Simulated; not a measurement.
# SiN+ (triplet): correlated methods under varied settings

What do other methods and options give for SiN+ (triplet) at this geometry, and how long do they take?

Computed with an electronic-structure code, Gaussian basis. Level: the settings change from run to run.

10 further runs of the same task are left out: 2 that didn't finish, 8 set aside as unsound or not needed. Runs told in other sessions of the task aren't counted.

### 1 The system

The geometry is a PBE0/def2-TZVP stationary point (not a proven minimum).

2 atoms, charge 1, spin multiplicity 3.

Atoms are counted from 1 here; the program's logs count them from 0.

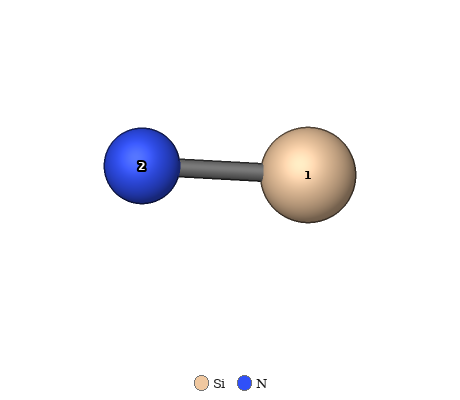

The structure; silicon light orange, nitrogen blue; atoms are numbered from 1 in the order of the file.

### 2 BCCD(T) on ROHF/STO-3G

Input file in.yaml:

```yaml
crystal:
  periodic: [false, false, false]
  atoms:
    - {symbol: Si, position_ang: [0.000000, 0.000000, 0.000000]}
    - {symbol: N, position_ang: [0.000000, 0.000000, 1.785400]}
basis:
  gaussian: {orbitals: STO-3G}
total_charge: 1
magnetization: {spin_polarized: false, initial_magnetization: 2}
correlation: {method: bccd_t, electrons: outside_noble_gas}
```

Command:

```console
dft run in.yaml --threads 1 --pin off --events-out ev --progress --plain --max-ram 2393MiB
```

Log, cut to the lines that bear on the results:

```text
Functional definition: HF
  name "HF"
  cite "Fock, Z. Phys. 61, 126 (1930) doi:10.1007/BF01340294"
  parent pbe
[...]
156 factors; integrals over basis functions are off by at most 3.3e-5 eV
[...]
mean field -9226.11235294 eV, -339.0533752870 hartree, gradient 8.9e-7 eV, S^2 2.000000; 6 other end points of the search recorded, 0 dependent functions left out
[...]
determinant -9226.11235294 eV, -339.0533752870 hartree, with singles and doubles -9227.97547710 eV, -339.1218438369 hartree
determinant -9224.84777549 eV, -339.0069029230 hartree, with singles and doubles -9227.72753435 eV, -339.1127321091 hartree
determinant -9226.11235294 eV, -339.0533752870 hartree, with singles and doubles -9227.97450548 eV, -339.1218081305 hartree
determinant -9224.84777549 eV, -339.0069029230 hartree, with singles and doubles -9227.73415819 eV, -339.1129755305 hartree
6 core orbitals not correlated: weight in the atoms' cores, before any rotation towards them, 1.000 or more for the frozen orbitals, at most 0.000 for the correlated occupied ones
reference -9226.11235294 eV, -339.0533752870 hartree; 5, 3 occupied and 3, 5 virtual orbitals, 156 factors
second order -1.19355142 eV of doubles, -0.03467337 eV of singles
cycle   1  -1.84769446 eV  change    1.4e-2 eV  update   1.3e-2
[...]
cycle   9  -1.83700614 eV  change    2.3e-6 eV  update   3.4e-6
perturbative correction -0.09109892 eV, -0.0033478235 hartree
Total energy: -9228.04045800 eV, -339.1242318412 hartree
```

Wall time 0.48 s (1 thread of Arm Neoverse V2, shared host).

From the report: correlation -1.9281 eV; largest double amplitude 0.09.

### 3 CASSCF(2,6)/6-31G

Input file in.yaml:

```yaml
crystal:
  periodic: [false, false, false]
  atoms:
    - {symbol: Si, position_ang: [0.000000, 0.000000, 0.000000]}
    - {symbol: N, position_ang: [0.000000, 0.000000, 1.785400]}
basis:
  gaussian: {orbitals: 6-31G}
total_charge: 1
magnetization: {spin_polarized: false, initial_magnetization: 2}
correlation: {active_space: {window: {electrons: 2, orbitals: 6}}}
```

Launched as before.

Log, cut to the lines that bear on the results:

```text
Functional definition: HF
  name "HF"
  cite "Fock, Z. Phys. 61, 126 (1930) doi:10.1007/BF01340294"
  parent pbe
[...]
272 factors; integrals over basis functions are off by at most 1.2e-4 eV
[...]
mean field -9330.95842058 eV, -342.9063972054 hartree, gradient 1.9e-6 eV, S^2 2.000000; 11 other end points of the search recorded, 0 dependent functions left out
reference -9330.95842058 eV, -342.9063972054 hartree; 11, 9 occupied and 11, 13 virtual orbitals, 272 factors
state -9331.13923986 eV, -342.9130421916 hartree
the orbitals are reached from a further start. From the first start the search ends at -9331.13485916 eV, -342.9128812039 hartree
Total energy: -9331.13923986 eV, -342.9130421916 hartree
```

Wall time 1 s (1 thread of Arm Neoverse V2, shared host).

From the report: 36 determinants; active occupations 0.99, 0.99, 0.01, 0.01, 0.00, 0.00.

### 4 MRCISD+Q(relaxed)(4,6)/6-31G

in.yaml: that of step 3 with these lines changed.

```diff
@@ -9,2 +9,2 @@
 magnetization: {spin_polarized: false, initial_magnetization: 2}
-correlation: {active_space: {window: {electrons: 2, orbitals: 6}}}
+correlation: {method: fic_mrcisd_q_relaxed, electrons: all, active_space: {window: {electrons: 4, orbitals: 6}, states: [{multiplicity: 3, weights: [0.5, 0.5, 1]}], root: 2}}
```

Same command.

Log:

```text
Functional definition: HF
  name "HF"
  cite "Fock, Z. Phys. 61, 126 (1930) doi:10.1007/BF01340294"
  parent pbe
  exchange = exact_x
  correlation = 0
458 factors; integrals over basis functions are off by at most 7.5e-8 eV
mean field evaluation 1: about -9320.7871 eV, gradient 4.5e1 eV
mean field evaluation 2: about -9320.8548 eV, gradient 4.4e1 eV
mean field evaluation 4: about -9329.1712 eV, gradient 4.5e0 eV
mean field evaluation 8: about -9330.2688 eV, gradient 1.0e0 eV
mean field evaluation 16: about -9330.3134 eV, gradient 5.6e-6 eV
mean field evaluation 32: about -9330.9585 eV, gradient 8.1e-4 eV
mean field evaluation 64: about -9326.9047 eV, gradient 4.7e0 eV
mean field evaluation 96: about -9328.2823 eV, gradient 1.1e1 eV
mean field evaluation 128: about -9320.1176 eV, gradient 1.5e1 eV
mean field evaluation 160: about -9330.2952 eV, gradient 1.9e-1 eV
mean field evaluation 192: about -9330.3134 eV, gradient 1.3e-5 eV
mean field -9330.95847462 eV, -342.9063991915 hartree, gradient 1.5e-6 eV, S^2 2.000000; 11 other end points of the search recorded, 0 dependent functions left out
reference -9330.95847462 eV, -342.9063991915 hartree; 11, 9 occupied and 11, 13 virtual orbitals, 458 factors
state -9332.01777278 eV, -342.9453276808 hartree
state -9331.82209753 eV, -342.9381367480 hartree
state -9331.82209753 eV, -342.9381367480 hartree
contracted CI cycle   1: correlation 0.00000000 eV, 0.0000000000 hartree, residual 1.19e1 eV
contracted CI cycle   2: correlation -1.90213722 eV, -0.0699022535 hartree, residual 3.50e0 eV
contracted CI cycle   3: correlation -2.12509137 eV, -0.0780956675 hartree, residual 1.63e0 eV
contracted CI cycle   4: correlation -2.17358369 eV, -0.0798777273 hartree, residual 7.60e-1 eV
contracted CI cycle   5: correlation -2.18305408 eV, -0.0802257576 hartree, residual 3.48e-1 eV
contracted CI cycle   6: correlation -2.18501461 eV, -0.0802978059 hartree, residual 1.45e-1 eV
contracted CI cycle   7: correlation -2.18533309 eV, -0.0803095098 hartree, residual 6.38e-2 eV
contracted CI cycle   8: correlation -2.18541020 eV, -0.0803123435 hartree, residual 3.21e-2 eV
contracted CI cycle   9: correlation -2.18542796 eV, -0.0803129964 hartree, residual 1.21e-2 eV
contracted CI cycle  10: correlation -2.18543080 eV, -0.0803131005 hartree, residual 5.22e-3 eV
contracted CI cycle  11: correlation -2.18543130 eV, -0.0803131188 hartree, residual 2.19e-3 eV
state -9332.01777278 eV, -342.9453276808 hartree; corrected -9334.34323759 eV, -343.0307869364 hartree
contracted CI cycle   1: correlation -0.00000000 eV, -0.0000000000 hartree, residual 1.23e1 eV
contracted CI cycle   2: correlation -2.18094076 eV, -0.0801480948 hartree, residual 3.67e0 eV
contracted CI cycle   3: correlation -2.45070150 eV, -0.0900616189 hartree, residual 1.80e0 eV
contracted CI cycle   4: correlation -2.50687015 eV, -0.0921257790 hartree, residual 8.95e-1 eV
contracted CI cycle   5: correlation -2.52170735 eV, -0.0926710357 hartree, residual 4.61e-1 eV
contracted CI cycle   6: correlation -2.52569489 eV, -0.0928175754 hartree, residual 2.28e-1 eV
contracted CI cycle   7: correlation -2.52679521 eV, -0.0928580111 hartree, residual 1.27e-1 eV
contracted CI cycle   8: correlation -2.52715453 eV, -0.0928712160 hartree, residual 6.36e-2 eV
contracted CI cycle   9: correlation -2.52724300 eV, -0.0928744672 hartree, residual 3.11e-2 eV
contracted CI cycle  10: correlation -2.52726363 eV, -0.0928752252 hartree, residual 1.45e-2 eV
contracted CI cycle  11: correlation -2.52726742 eV, -0.0928753647 hartree, residual 5.54e-3 eV
contracted CI cycle  12: correlation -2.52726794 eV, -0.0928753836 hartree, residual 3.04e-3 eV
contracted CI cycle  13: correlation -2.52726809 eV, -0.0928753893 hartree, residual 1.27e-3 eV
contracted CI cycle   1: correlation 0.00000000 eV, 0.0000000000 hartree, residual 1.23e1 eV
contracted CI cycle   2: correlation -2.18094076 eV, -0.0801480948 hartree, residual 3.67e0 eV
contracted CI cycle   3: correlation -2.45070150 eV, -0.0900616189 hartree, residual 1.80e0 eV
contracted CI cycle   4: correlation -2.50687015 eV, -0.0921257790 hartree, residual 8.95e-1 eV
contracted CI cycle   5: correlation -2.52170735 eV, -0.0926710357 hartree, residual 4.61e-1 eV
contracted CI cycle   6: correlation -2.52569489 eV, -0.0928175754 hartree, residual 2.28e-1 eV
contracted CI cycle   7: correlation -2.52679521 eV, -0.0928580111 hartree, residual 1.27e-1 eV
contracted CI cycle   8: correlation -2.52715453 eV, -0.0928712160 hartree, residual 6.36e-2 eV
contracted CI cycle   9: correlation -2.52724300 eV, -0.0928744672 hartree, residual 3.11e-2 eV
contracted CI cycle  10: correlation -2.52726363 eV, -0.0928752252 hartree, residual 1.45e-2 eV
contracted CI cycle  11: correlation -2.52726742 eV, -0.0928753647 hartree, residual 5.54e-3 eV
contracted CI cycle  12: correlation -2.52726794 eV, -0.0928753836 hartree, residual 3.04e-3 eV
contracted CI cycle  13: correlation -2.52726809 eV, -0.0928753893 hartree, residual 1.27e-3 eV
state -9331.82209753 eV, -342.9381367480 hartree; corrected -9334.59743803 eV, -343.0401286301 hartree
state -9331.82209753 eV, -342.9381367480 hartree; corrected -9334.59743803 eV, -343.0401286301 hartree
an earlier search ended where averaged states of different weights were degenerate, so these states were given the mean of their weights and the orbitals were optimised with it
Total energy: -9334.59743803 eV, -343.0401286301 hartree
```

Run time: 2.3 s. Hardware: 1 thread of Arm Neoverse V2, shared host.

From the report: 56 determinants; active occupations (of the averaged states) 1.32, 1.32, 1.23, 0.06, 0.06, 0.02.

### 5 CASCI(6,4)/6-31G*

Input file in.yaml:

```yaml
crystal:
  periodic: [false, false, false]
  atoms:
    - {symbol: Si, position_ang: [0.000000, 0.000000, 0.000000]}
    - {symbol: N, position_ang: [0.000000, 0.000000, 1.785400]}
basis:
  gaussian: {orbitals: "6-31G*", point_charges: [{charge: 0.50, position_ang: [4.887, -0.933, 0.282]}]}
total_charge: 1
magnetization: {spin_polarized: false, initial_magnetization: 2}
correlation: {active_space: {window: {electrons: 6, orbitals: 4}, fixed_orbitals: true, states: [{multiplicity: 3, weights: [1, 1]}], root: 1}}
scf: {lower_state_search: full}
output: {forces: true}
```

Same command.

Log, cut to the lines that bear on the results:

```text
Functional definition: HF
  name "HF"
  cite "Fock, Z. Phys. 61, 126 (1930) doi:10.1007/BF01340294"
  parent pbe
[...]
536 factors; integrals over basis functions are off by at most 1.2e-7 eV
[...]
mean field -9330.83774737 eV, -342.9019625468 hartree, gradient 9.2e-6 eV, S^2 2.000000; 19 other end points of the search recorded, 0 dependent functions left out
reference -9330.83774737 eV, -342.9019625468 hartree; 11, 9 occupied and 23, 25 virtual orbitals, 536 factors
state -9330.83774737 eV, -342.9019625468 hartree
state -9329.53700360 eV, -342.8541610948 hartree
[...]
Total energy: -9329.53700360 eV, -342.8541610948 hartree
Atom 0 at     0.000000     0.000000     0.000000 Å, force    -0.304892     0.058208     4.091834 eV/Å
Atom 1 at     0.000000     0.000000     1.785400 Å, force     0.028461    -0.005434    -4.118183 eV/Å
Dipole moment:    -0.022192     0.004237    -0.670528 e Å
```

Wall time 0.99 s (1 thread of Arm Neoverse V2, shared host).

From the report: 16 determinants; active occupations (of the averaged states) 2.00, 1.50, 1.50, 1.00.

[end of part 1 of 2]
